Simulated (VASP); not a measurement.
## Dynamics of AlNi3 at finite temperature

Aim: follow AlNi3 in time and read averages from the run. The start is a computed cell from the Materials Project.

Calculated with VASP 6.6.1; PBE, spin-polarised from a ferromagnetic start; plane waves and PAW (Ni, Al).

**1. The starting structure**

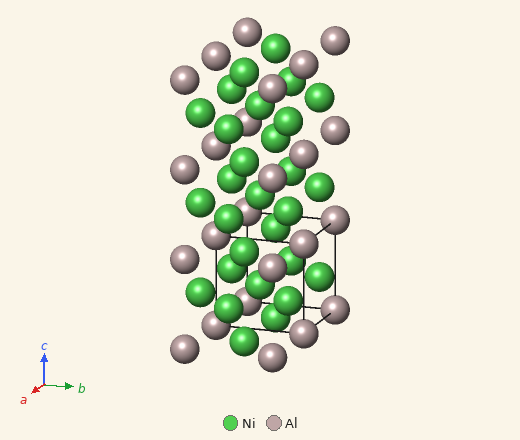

The starting structure, seen slightly off an axis (nickel green, aluminium light grey). 2×1×3 cells are drawn. Some periodic images of atoms are drawn too.

As a file:

```cif
data_structure
_symmetry_space_group_name_H-M 'P 1'
_symmetry_Int_Tables_number 1
_cell_length_a 3.5231
_cell_length_b 3.5231
_cell_length_c 3.5231
_cell_angle_alpha 90.000
_cell_angle_beta 90.000
_cell_angle_gamma 90.000
_cell_volume 43.73
loop_
_atom_site_label
_atom_site_type_symbol
_atom_site_fract_x
_atom_site_fract_y
_atom_site_fract_z
_atom_site_occupancy
Ni1 Ni 0.50000 0.50000 0.00000 1
Ni2 Ni 0.50000 0.00000 0.50000 1
Ni3 Ni 0.00000 0.50000 0.50000 1
Al4 Al 0.00000 0.00000 0.00000 1
```

**2. Relax the host**

The later steps need the crystal at this functional's own lattice; a raised cutoff keeps the stress reliable while the cell changes.

Input file INCAR:

```
SYSTEM = AlNi3
PREC = Accurate
ENCUT = 360
EDIFF = 1E-06
NELM = 120
ISMEAR = 1
SIGMA = 0.15
LREAL = .FALSE.
ALGO = Normal
GGA = PE
NBANDS = 26
ISPIN = 2
MAGMOM = 1 1 1 0
LASPH = .TRUE.
LMAXMIX = 4
LORBIT = 11
LWAVE = .FALSE.
LCHARG = .FALSE.
KPAR = 4
IBRION = 2
NSW = 40
ISIF = 3
EDIFFG = -0.02
POTIM = 0.4
```

Input file POSCAR:

```
AlNi3
1.0
    3.5230547267      0.0000000000      0.0000000000
    0.0000000000      3.5230547267      0.0000000000
    0.0000000000      0.0000000000      3.5230547267
Ni Al
3 1
Direct
    0.5000000000      0.5000000000      0.0000000000
    0.5000000000      0.0000000000      0.5000000000
    0.0000000000      0.5000000000      0.5000000000
    0.0000000000      0.0000000000      0.0000000000
```

Input file KPOINTS:

```
Automatic mesh
0
Gamma
7 7 7
0 0 0
```

Potentials, in the order of the species: Ni and Al (PBE family, release 64).

Started as:

```
> mpirun -np 4 vasp_std
```

Output:

```text
[banner, memory and clock lines left out]
running    4 mpi-ranks, on    1 nodes
 distrk:  each k-point on    1 cores,    4 groups
 distr:  one band on    1 cores,    1 groups

 POSCAR found type information on POSCAR NiAl
 POSCAR found :  2 types and       4 ions
 LDA part: xc-table for (Slater+PW92), standard interpolation
 POSCAR, INCAR and KPOINTS ok, starting setup
 FFT: planning ... GRIDC
 FFT: planning ... GRID_SOFT
 FFT: planning ... GRID
 WAVECAR not read
 entering main loop
       N       E                     dE             d eps       ncg     rms          rms(c)
DAV:   1     0.157796245654E+03    0.15780E+03   -0.11175E+04  2128   0.126E+03
DAV:   2    -0.179228085905E+02   -0.17572E+03   -0.16385E+03  2086   0.264E+02
DAV:   3    -0.257596099424E+02   -0.78368E+01   -0.75381E+01  2340   0.739E+01
DAV:   4    -0.258859107067E+02   -0.12630E+00   -0.12618E+00  2490   0.873E+00
DAV:   5    -0.258900210948E+02   -0.41104E-02   -0.41101E-02  2426   0.141E+00    0.205E+01
DAV:   6    -0.266129082885E+02   -0.72289E+00   -0.36670E+01  2430   0.107E+02    0.207E+01
DAV:   7    -0.219356029425E+02    0.46773E+01   -0.12135E+01  2464   0.583E+01    0.290E+00
DAV:   8    -0.218966435363E+02    0.38959E-01   -0.23624E-01  2356   0.350E+00    0.153E+00
DAV:   9    -0.218745811112E+02    0.22062E-01   -0.21868E-02  2746   0.210E+00    0.693E-01
DAV:  10    -0.218734772262E+02    0.11039E-02   -0.26451E-03  2506   0.508E-01    0.106E-01
DAV:  11    -0.218734826011E+02   -0.53748E-05   -0.24413E-04  2394   0.176E-01    0.689E-02
DAV:  12    -0.218734579979E+02    0.24603E-04   -0.26305E-05  2940   0.792E-02    0.475E-02
DAV:  13    -0.218734548259E+02    0.31720E-05   -0.54665E-06  2310   0.289E-02    0.140E-02
DAV:  14    -0.218734546694E+02    0.15644E-06   -0.11064E-06  1586   0.173E-02
   1 F= -.21873455E+02 E0= -.21873840E+02  d E =-.218735E+02  mag=     0.7784
 curvature:   0.00 expect dE= 0.000E+00 dE for cont linesearch  0.000E+00
 trial: gam= 0.00000 g(F)=  0.000E+00 g(S)=  0.102E+00 ort = 0.000E+00 (trialstep = 0.100E+01)
 search vector abs. value=  0.102E+00
 bond charge predicted
       N       E                     dE             d eps       ncg     rms          rms(c)
DAV:   1    -0.239999436689E+02   -0.21265E+01   -0.14795E+01  2132   0.591E+01    0.137E+01
DAV:   2    -0.247917753102E+02   -0.79183E+00   -0.18760E+01  2446   0.708E+01    0.133E+01
DAV:   3    -0.219049030646E+02    0.28869E+01   -0.58579E+00  2448   0.442E+01    0.234E+00
DAV:   4    -0.218917896083E+02    0.13113E-01   -0.18131E-01  2122   0.337E+00    0.137E+00
DAV:   5    -0.218834543838E+02    0.83352E-02   -0.10216E-02  2912   0.117E+00    0.855E-01
DAV:   6    -0.218865955386E+02   -0.31412E-02   -0.15201E-03  2692   0.466E-01    0.810E-01
DAV:   7    -0.218939324421E+02   -0.73369E-02   -0.30554E-03  2492   0.990E-01    0.626E-01
DAV:   8    -0.218688181248E+02    0.25114E-01   -0.32716E-02  2480   0.326E+00    0.185E+00
DAV:   9    -0.218951407172E+02   -0.26323E-01   -0.12070E-02  2476   0.208E+00    0.354E-01
DAV:  10    -0.218961707555E+02   -0.10300E-02   -0.10912E-03  2650   0.411E-01    0.134E-01
DAV:  11    -0.218961723396E+02   -0.15841E-05   -0.67359E-05  2180   0.895E-02    0.127E-01
DAV:  12    -0.218962781214E+02   -0.10578E-03   -0.50835E-05  2498   0.131E-01    0.306E-02
DAV:  13    -0.218962827015E+02   -0.45801E-05   -0.73316E-06  2156   0.237E-02    0.239E-02
DAV:  14    -0.218962865987E+02   -0.38972E-05   -0.19243E-06  1396   0.259E-02    0.616E-03
DAV:  15    -0.218962868892E+02   -0.29046E-06   -0.70903E-07  1130   0.981E-03
   2 F= -.21896287E+02 E0= -.21896815E+02  d E =-.228322E-01  mag=     0.8062
 trial-energy change:   -0.022832  1 .order   -0.025444   -0.101501    0.050613
 step:   0.6436(harm=  0.6673)  dis= 0.00000  next Energy=   -21.905423 (dE=-0.320E-01)
 bond charge predicted
       N       E                     dE             d eps       ncg     rms          rms(c)
DAV:   1    -0.221653160951E+02   -0.26903E+00   -0.18654E+00  2136   0.201E+01    0.462E+00
DAV:   2    -0.222263341621E+02   -0.61018E-01   -0.21666E+00  2422   0.258E+01    0.487E+00
DAV:   3    -0.219103085253E+02    0.31603E+00   -0.76531E-01  2438   0.148E+01    0.665E-01
DAV:   4    -0.219066555975E+02    0.36529E-02   -0.95302E-03  2132   0.751E-01    0.351E-01
DAV:   5    -0.219052015145E+02    0.14541E-02   -0.96042E-04  2974   0.408E-01    0.956E-02
DAV:   6    -0.219052086778E+02   -0.71633E-05   -0.11862E-04  2130   0.872E-02    0.428E-02
DAV:   7    -0.219052156878E+02   -0.70100E-05   -0.24803E-05  2436   0.531E-02    0.178E-02
DAV:   8    -0.219052149410E+02    0.74678E-06   -0.11933E-06  1564   0.113E-02
   3 F= -.21905215E+02 E0= -.21905704E+02  d E =-.317603E-01  mag=     0.7972
 curvature:  -0.33 expect dE=-0.328E-05 dE for cont linesearch -0.328E-05
 trial: gam=-0.00977 g(F)=  0.248E-66 g(S)=  0.989E-05 ort = 0.100E-02 (trialstep = 0.929E+00)
 search vector abs. value=  0.106E-08
 reached required accuracy - stopping structural energy minimisation
```

Run time: 38 s. Hardware: 4 MPI ranks of AMD EPYC 7R43, shared host; peak memory 0.51 GiB.

Lines that name or quote the potential files are left out of all logs, and their timing lines are given in words.

From OUTCAR (step 2):

```text
ion  position               nearest neighbor table
   1  0.500  0.500  0.000-   2 2.49   3 2.49   4 2.49   2 2.49   3 2.49   2 2.49   4 2.49   2 2.49
                             3 2.49   4 2.49   3 2.49   4 2.49
   2  0.500  0.000  0.500-   1 2.49   3 2.49   4 2.49   1 2.49   4 2.49   1 2.49   3 2.49   1 2.49
                             3 2.49   4 2.49   4 2.49   3 2.49
   3  0.000  0.500  0.500-   1 2.49   2 2.49   4 2.49   1 2.49   4 2.49   2 2.49   4 2.49   4 2.49
                             1 2.49   2 2.49   1 2.49   2 2.49
   4  0.000  0.000  0.000-   1 2.49   2 2.49   3 2.49   2 2.49   3 2.49   1 2.49   3 2.49   3 2.49
                             1 2.49   2 2.49   2 2.49   1 2.49

  LATTYP: Found a simple cubic cell.
 ALAT       =     3.5230547267

 Subroutine GETGRP returns: Found 48 space group operations
 (whereof 48 operations were pure point group operations)

The static configuration has the point symmetry O_h .

 Found     20 irreducible k-points:

   k-points           NKPTS =     20   k-points in BZ     NKDIM =     20   number of bands    NBANDS=     26

   dimension x,y,z NGX =    24 NGY =   24 NGZ =   24
   dimension x,y,z NGXF=    48 NGYF=   48 NGZF=   48

   ENCUT  =  360.0 eV  26.46 Ry    5.14 a.u.   5.45  5.45  5.45*2*pi/ulx,y,z

   NELECT =      33.0000    total number of electrons

 k-points in reciprocal lattice and weights: Automatic mesh
   0.00000000  0.00000000  0.00000000       0.003
   0.14285714  0.00000000  0.00000000       0.017
   0.28571429  0.00000000  0.00000000       0.017
   0.42857143  0.00000000  0.00000000       0.017
   0.14285714  0.14285714  0.00000000       0.035
   0.28571429  0.14285714  0.00000000       0.070
   0.42857143  0.14285714  0.00000000       0.070
   0.28571429  0.28571429  0.00000000       0.035
   0.42857143  0.28571429  0.00000000       0.070
[...]
0.42857143  0.42857143  0.28571429       0.070
   0.42857143  0.42857143  0.42857143       0.023

 average (electrostatic) potential at core
       1 -81.6666       2 -81.6666       3 -81.6666       4 -70.1777

 E-fermi :   9.4622

 spin component 1
 k-point     1 :       0.0000    0.0000    0.0000
  band No.  band energies     occupation
    ...
     12       8.8864      1.00000
     13       9.1752      1.01045
     14       9.3428      0.98913
     15       9.3428      0.98913
     16       9.3428      0.98913
     17      10.3320     -0.00000
     18      10.3320     -0.00000
     19      10.3320     -0.00000
     20      15.9841      0.00000
     21      15.9841      0.00000
    ...

 k-point     2 :       0.1429    0.0000    0.0000
  band No.  band energies     occupation
    ...
     12       8.8880      1.00000
     13       8.9241      1.00000
     14       8.9241      1.00000
     15       9.0875      1.00117
     16       9.3430      0.98873
     17       9.4710      0.45064
     18      11.0688     -0.00000
     19      11.0689     -0.00000
     20      15.9695      0.00000
     21      16.4155      0.00000
    ...

 k-point     3 :       0.2857    0.0000    0.0000
  band No.  band energies     occupation
    ...
     13       8.4901      1.00000
     14       8.6783      1.00000
     15       8.7831      1.00000
     16       8.9421      1.00001
     17       9.3436      0.98779
     18      12.4100     -0.00000
     19      12.4100     -0.00000
     20      15.9308      0.00000
     21      16.6903      0.00000
     22      18.1252      0.00000
    ...

 k-point     4 :       0.4286    0.0000    0.0000
  band No.  band energies     occupation
    ...
     13       8.2581      1.00000
     14       8.3484      1.00000
     15       8.4721      1.00000
     16       8.9403      1.00000
     17       9.3439      0.98711
     18      14.0534      0.00000
     19      14.0534      0.00000
     20      15.8903      0.00000
     21      15.9667      0.00000
     22      15.9667      0.00000
    ...

 k-point     5 :       0.1429    0.1429    0.0000
  band No.  band energies     occupation
    ...
     12       8.7388      1.00000
     13       8.7585      1.00000
     14       8.8255      1.00000
     15       9.0118      1.00009
     16       9.2364      1.02740
     17       9.8768     -0.00033
     18      10.4444     -0.00000
     19      11.6010     -0.00000
     20      16.1582      0.00000
     21      17.5032      0.00000
    ...

 k-point     6 :       0.2857    0.1429    0.0000
  band No.  band energies     occupation
    ...
     13       8.4369      1.00000
     14       8.7244      1.00000
     15       8.8547      1.00000
     16       9.0875      1.00117
     17       9.1831      1.01220
     18      11.3011     -0.00000
     19      12.7988      0.00000
     20      15.7020      0.00000
     21      16.7667      0.00000
     22      18.1095      0.00000
    ...

  Total        0.0184850      0.0184850      0.0184850     -0.0000000     -0.0000000      0.0000000
  in kB        0.6541962      0.6541962      0.6541962     -0.0000000     -0.0000000      0.0000000
  external PRESSURE =       0.6541962 kB  Pullay stress =       0.0000000 kB

  energy-cutoff  :      360.00
  volume of cell :       45.27
      direct lattice vectors                 reciprocal lattice vectors
     3.564024900  0.000000000  0.000000000     0.280581654 -0.000000000 -0.000000000
     0.000000000  3.564024900 -0.000000000    -0.000000000  0.280581654 -0.000000000
     0.000000000  0.000000000  3.564024900    -0.000000000  0.000000000  0.280581654

 POSITION                                       TOTAL-FORCE (eV/Angst)
 -----------------------------------------------------------------------------------
      1.78201      1.78201     -0.00000        -0.000000     -0.000000      0.000000
      1.78201      0.00000      1.78201         0.000000      0.000000      0.000000
      0.00000      1.78201      1.78201        -0.000000      0.000000      0.000000
      0.00000      0.00000      0.00000        -0.000000     -0.000000      0.000000
 -----------------------------------------------------------------------------------
    total drift:                                0.000000     -0.000000     -0.000000

  FREE ENERGIE OF THE ION-ELECTRON SYSTEM (eV)
  ---------------------------------------------------
  free  energy   TOTEN  =       -21.9052149410 eV

  energy  without entropy=      -21.9066828726  energy(sigma->0) =      -21.90570425

 reached required accuracy - stopping structural energy minimisation

 total charge
# of ion       s       p       d       tot
------------------------------------------
    1        0.492   0.516   8.367   9.375
    2        0.492   0.516   8.367   9.375
    3        0.492   0.516   8.367   9.375
    4        0.407   0.393   0.000   0.800
--------------------------------------------------
tot          1.884   1.940  25.100  28.924

 magnetization (x)
# of ion       s       p       d       tot
------------------------------------------
    1       -0.003  -0.010   0.296   0.283
    2       -0.003  -0.010   0.296   0.283
    3       -0.003  -0.010   0.296   0.283
    4       -0.000  -0.008   0.000  -0.008
--------------------------------------------------
tot         -0.010  -0.037   0.888   0.841

[... 6 further parts left out ...]
```

The magnetic state follows from one typed start and may not be the lowest. The k-mesh is coarse for a metal. The run keeps the 48 symmetry operations of its start, so it cannot find a distortion of lower symmetry.

The steps of the relaxation:

```
step  energy less that of the first step (eV)  largest force (eV/Å)  pressure (GPa)  volume (Å³)
   1                                   0.0000                0.0000            6.86        43.73
   2                                  -0.0228                0.0000           -3.24        46.14
   3                                  -0.0318                0.0000            0.07        45.27
```

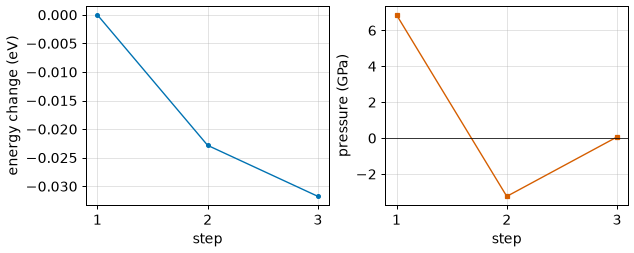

Energy and pressure along the relaxation.

```
conventional cell, symmetrised  before  after  change
                         a (Å)   3.523  3.564  +1.2 %
                         b (Å)   3.523  3.564  +1.2 %
                         c (Å)   3.523  3.564  +1.2 %
              volume (Å³/atom)   10.93  11.32  +3.5 %
```

Final coordinates:

```
Ni Al
1.0
     3.56402    0.00000    0.00000
     0.00000    3.56402    0.00000
     0.00000    0.00000    3.56402
Ni Al
3 1
Cartesian
  1.7820 1.7820 0.0000
  1.7820 0.0000 1.7820
  0.0000 1.7820 1.7820
  0.0000 0.0000 0.0000
```

Numbers from this step:

```
electronic cycles                                 : 37
electrons                                         : 33
free energy (TOTEN)                               : -21.91 eV
energy at zero smearing                           : -21.91 eV
Fermi energy                                      : 9.462 eV
moment of the cell, from the last line of the log : 0.8 μB
metallic                                          : yes
```

Spin moment in the PAW sphere by atom:

```
atom  spin moment in the PAW sphere (μB)
 Ni1                               0.283
 Ni2                               0.283
 Ni3                               0.283
 Al4                              -0.008
```

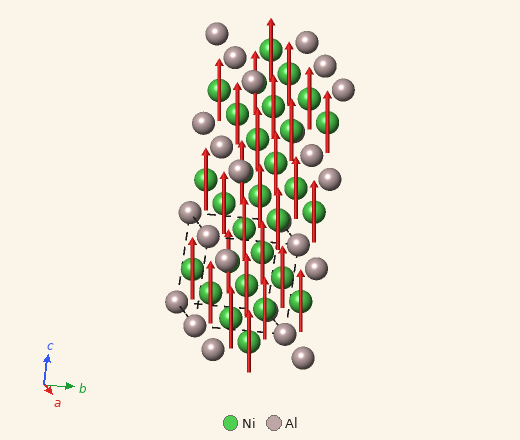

Spin moment in the PAW sphere as arrows, the longest 0.283 μB. Up and down stand for the sign. Arrows give size and sign along the axis of quantisation, drawn up and down the page. 2×1×3 cells are drawn. Some periodic images of atoms are drawn too.

The run ended after 3 ionic steps, 0.032 eV below its first step, once forces and stress met EDIFFG = -0.02.

(Part 1 of 3 ends here.)

[Lines on the potential files, build, host, timing and source positions are cut from VASP's logs without a mark.]

[Logs are printed without paths, hosts, clocks, repeated set-up lines and the standing remarks that a program may print on its own settings, such as how far it seeks lower states.]

[Hosts, paths, dates, database ids (printed as entryN), source tags and the programs' standing remarks are cut or masked in the printed files.]

[Runs that stopped without an error message from VASP are left out.]
